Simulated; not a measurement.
**Bi: single-point calculation**

The run: single-point calculation of Bi (4 atoms in the cell). Method and program: DFT PBE, scalar-relativistic, plane waves, PAW, no spin polarisation.

The structure derives from a Materials Project entry. Figures and captions count atoms from 1; the log counts them from 0 in places.

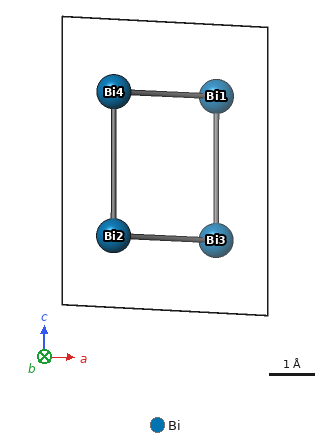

The structure (ball-and-stick view of the cell of the calculation, along the b axis; atoms are numbered from 1 in the order of the input). Near neighbours in the crystal (not all of them lie inside the picture): Bi has 6 Bi at 3.24 to 3.26 Å.

Input
```yaml
crystal:
  lattice:
    - [4.6584121839, 0.0, 0.0]
    - [0.0, 4.52638858, 0.0]
    - [-0.3459734563, 0.0, 6.5119480672]
  atoms:
    - { symbol: Bi, position: [0.75011231, 0.75, 0.75111967] }
    - { symbol: Bi, position: [0.24988769, 0.25, 0.24888033] }
    - { symbol: Bi, position: [0.74862508, 0.75, 0.25126662] }
    - { symbol: Bi, position: [0.25137492, 0.25, 0.74873338] }
basis:
  ecutwfc: 420
kpoints:
  mp_grid: { grid: [4, 4, 4] }
hamiltonian:
  xc: pbe
scf:
  occupations: { method: gaussian, width: 0.1 }
output:
  forces: true
  stress: true
  eigenvalues: true
```

Machine: 1 thread of Arm Neoverse V2, 24 GiB of memory available, shared host.

Launch command:
```bash
dft run input.yaml --threads 1 --pin off --max-ram 2560MiB --backend cpu --events-out ev --progress --plain --runs-dir out
```

Output
```
Engine: dft, aarch64-unknown-linux-gnu
Pseudopotentials: kind: paw
Pseudopotential: Bi, paw, valence charge 15, recommended cutoff 420 eV (normal), Bi.paw
Functional definition: PBE
  parameter kappa = 0.804
  parameter beta = 0.06672455060314922
  exchange = pbe_x(kappa = kappa, mu = beta*pi^2/3)
  correlation = pbe_c(beta = beta)
Crystal: 4 atoms, lattice volume = 137.310 Å³
Basis set: ecut = 420 eV, 2669 PW (Γ), exchange–correlation on 64×64×90 points (8 copies of the dense FFT grid, shifted against one another)
Bands: 36, of which v1, the nominal top of the filled ones, is band 30 counted from 1 (29 counted from 0)
Symmetry: 4 space group operations
Space group: P21/m (ITA 11), of the structure as read, at distance tolerance 5.2e-5 Å
k-points: 30 of 64
Non-local potential: Bi, projectors of the file, l = 0: 2, l = 1: 2, l = 2: 2, l = 3: 2
PAW form: soft (Blöchl's): semilocal exchange-correlation on the pseudo side does not see the compensation charge
PAW one-centre angular grid: Bi, 590 points (default); XC on 64 Gauss nodes
Initial density: superposition of atomic densities (neutral atoms: chi_scale 0, normalization atom), corrected by the library's trained network
Initial wavefunctions: pseudopotential atomic-orbital guess
Functional: x = pbe(κ = 0.804, μ = 0.2195149727645171), c = pbe(β = 0.06672455060314922)
SCF iter   1: F=—  HF=-49585.992915 eV  |F-HF|=—  |Δ(HF+E_count)|=         —  Δρ=9.96e-4  dr2=1.77e-3  ethr=1.77e-3  ⟨swp⟩=8.9  Hψ=11018  notcnv=0  defer=34
automatic band count: the SCF goes on with 42 bands, as 36 were too few: the levels above may hold too much charge
preconditioner: auto → Kerker (q_TF=auto, 2.377 Å⁻¹)  [metal: Δε(μ)=0.087 eV  Ē_g=21.873 eV  σ=0.100 eV  W_gap=0.44  n_scr=30 (ndim 8)  ℏωp=24.5 eV  f_vac=0.001  D(μ)=2.82/eV (n_scr^D=14)]
SCF iter   2: F=—  HF=-49585.992294 eV  |F-HF|=—  |Δ(HF+E_count)|=   6.21e-4  Δρ=7.42e-4  dr2=1.11e-3  ethr=2.94e-6  ⟨swp⟩=2.0  Hψ=2364  notcnv=0  defer=40
SCF iter   3: F=—  HF=-49585.992440 eV  |F-HF|=—  |Δ(HF+E_count)|=   1.46e-4  Δρ=2.91e-4  dr2=1.36e-4  ethr=1.85e-6  ⟨swp⟩=3.0  Hψ=2031  notcnv=0  defer=40
SCF iter   4: F=—  HF=-49585.992440 eV  |F-HF|=—  |Δ(HF+E_count)|=   1.42e-8  Δρ=2.18e-4  dr2=4.02e-5  ethr=2.27e-7  ⟨swp⟩=1.9  Hψ=1297  notcnv=0  defer=40
SCF iter   5: F=—  HF=-49585.992406 eV  |F-HF|=—  |Δ(HF+E_count)|=   3.45e-5  Δρ=1.01e-4  dr2=1.31e-5  ethr=6.70e-8  ⟨swp⟩=2.0  Hψ=2014  notcnv=0  defer=40
SCF iter   6: F=—  HF=-49585.992403 eV  |F-HF|=—  |Δ(HF+E_count)|=   2.91e-6  Δρ=3.91e-5  dr2=1.96e-6  ethr=2.18e-8  ⟨swp⟩=3.0  Hψ=2171  notcnv=0  defer=40
SCF iter   7: F=—  HF=-49585.992402 eV  |F-HF|=—  |Δ(HF+E_count)|=   5.80e-7  Δρ=1.05e-5  dr2=1.40e-7  ethr=3.27e-9  ⟨swp⟩=2.0  Hψ=2004  notcnv=0  defer=40
SCF iter   8: F=-49585.992402 eV  HF=-49585.992402 eV  |F-HF|=6.13e-9  |Δ(HF+E_count)|=   5.48e-8  Δρ=2.33e-6  dr2=7.07e-9  ethr=1.67e-10  ⟨swp⟩=11.2  Hψ=6067  notcnv=0
SCF 1 converged in 8 iterations: F = -49585.992402 eV  dr2 = 7.07e-9
  greatest PAW one-centre occupation: 0.987 electrons in one spin orbital (limit 2), on the Bi atom at site 1 (counted from 0), in its partial waves of l = 2
SCF converged after 8 iterations
Free energy (F): -49585.992402 eV
Harris-Foulkes:  -49585.992402 eV  (|F-HF|=6.13e-9)
Internal energy: -49585.978229 eV  (E = F + TS)
E sigma→0 (E₀):  -49585.985316 eV
Entropy (-TS):   -0.014173 eV (-3.543 meV/atom)
Fermi energy:    10.002988 eV
--- Per-component energies (eV) ---
  E_band       = -417.146320
  E_kinetic    = 1208.710741
  E_local      = -6091.692239  (includes V_loc(G=0)·N_el)
  E_nonlocal   = 2238.542203
  E_hartree    = 1974.016792
  E_xc         = -604.486637
  E_vxc        = -576.225553  (∫ρ·V_xc dr)
  E_paw        = -42652.877033  (= ΣΔE_a)
  E_vpaw       = -1144.520195  (= ΣTr[D̂ρ^β])
  E_aug_tail   = -0.001724  (compensation charges beyond the density's cutoff)
  E_ewald      = -5658.190332
  E_smearing   = -0.014173  (= −TS)
  E_closure    = -0.000000  (closes the sum)
  Σ components = -49585.992402   (vs F -49585.992402, Δ=0.00e0)
--- Forces (eV/Å), atoms counted from 1 ---
  atom   1  Bi    -0.00197634     0.00000000     0.00003158
  atom   2  Bi     0.00197634    -0.00000000    -0.00003158
  atom   3  Bi    -0.00666609     0.00000000     0.01272879
  atom   4  Bi     0.00666609    -0.00000000    -0.01272879
  max |Σ_I F_I| component: 1.73e-18 eV/Å
--- Stress (GPa, compression-positive) ---
        0.530905      -0.000000      -0.067431
       -0.000000       1.572242       0.000000
       -0.067431       0.000000       0.749043
  P = ⅓ Tr σ = 0.9507 GPa (9.507 kbar)
--- Band table (eV; the first three rows and the last of 30) ---
  k-point 0: bands = ["-12.9124", "-12.9062", "-12.8995", "-12.7781", "-12.7681", "-12.7634", "-12.7607", "-12.7603", "-12.6736", "-12.6687", "-12.6625", "-12.6609", "-12.6384", "-12.5887", "-12.5885", "-12.5852", "-12.5794", "-12.4670", "-12.4664", "-12.4621", "-3.0417", "-1.1786", "0.7438", "2.6026", "5.1097", "6.8267", "7.1176", "8.3451", "8.8489", "8.9480", "12.8152", "13.1084", "13.2043", "13.3789", "15.0053", "15.0371", "15.1480", "15.6374", "15.7032", "16.4040", "16.4894", "16.8925"]
  k-point 1: bands = ["-12.9105", "-12.9014", "-12.8679", "-12.7758", "-12.7671", "-12.7493", "-12.7459", "-12.7224", "-12.6873", "-12.6759", "-12.6756", "-12.6572", "-12.6513", "-12.6006", "-12.5995", "-12.5850", "-12.5805", "-12.5101", "-12.4663", "-12.4629", "-2.8503", "-1.5812", "0.9285", "2.1870", "6.0255", "7.0234", "7.3154", "8.1837", "8.5134", "9.7554", "11.0806", "13.0060", "13.4127", "13.5340", "14.4964", "14.6620", "14.7762", "15.0038", "15.9979", "16.3442", "17.0479", "17.8873"]
  k-point 2: bands = ["-12.9060", "-12.9059", "-12.7763", "-12.7751", "-12.7712", "-12.7711", "-12.7156", "-12.7149", "-12.7111", "-12.7107", "-12.6292", "-12.6288", "-12.6276", "-12.6270", "-12.6152", "-12.6139", "-12.5828", "-12.5828", "-12.4646", "-12.4645", "-2.3099", "-2.3065", "1.4556", "1.4609", "7.5515", "7.5569", "7.8504", "7.8527", "8.2446", "8.2495", "12.0760", "12.0892", "13.5749", "13.5779", "13.9718", "13.9780", "14.0876", "14.0944", "17.6678", "17.6752", "17.7520", "17.7555"]
  k-point 29: bands = ["-12.8156", "-12.8156", "-12.8150", "-12.8150", "-12.7246", "-12.7246", "-12.7240", "-12.7240", "-12.6653", "-12.6653", "-12.6652", "-12.6652", "-12.6206", "-12.6206", "-12.6200", "-12.6200", "-12.5722", "-12.5722", "-12.5714", "-12.5714", "-0.4240", "-0.4240", "-0.4197", "-0.4197", "5.8561", "5.8561", "5.8590", "5.8590", "10.1898", "10.1898", "10.1984", "10.1984", "15.4688", "15.4688", "15.4705", "15.4705", "15.9314", "15.9314", "15.9398", "15.9398", "20.6962", "20.6962"]
```

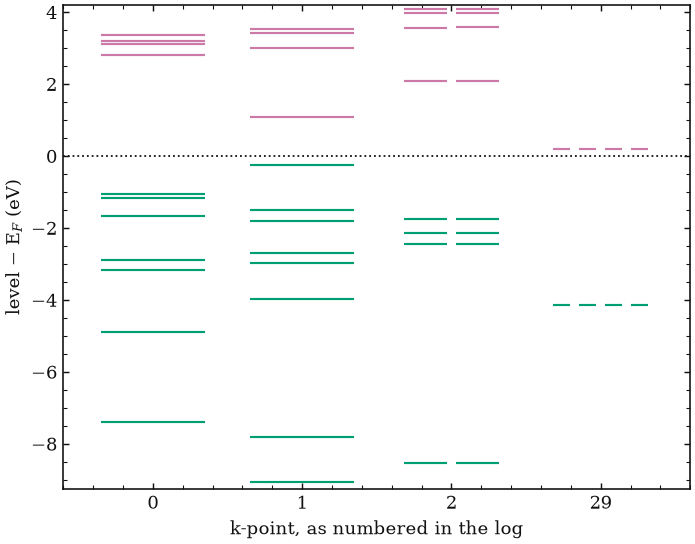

Kohn–Sham levels near the Fermi level (dotted) at the few k-points that the log prints; levels within 0.02 eV of each other stand side by side. The system is metallic on the full mesh.

Summary

| quantity | value |
| --- | --- |
| outcome | converged |
| space group (tolerance 0.01 Å) | P2₁/m (11) |
| electrons treated | 60 |
| free energy | −49585.9924 eV |
| Fermi energy | 10.003 eV |
| gap on the k-point mesh | none (metallic) |
| pressure | 0.95 GPa |
| largest force (length of the vector) | 0.014 eV/Å |
| wall time | 9.5 s |
| peak memory | 0.41 GiB |

Remarks

Spin–orbit coupling is left out, which matters for Bi.
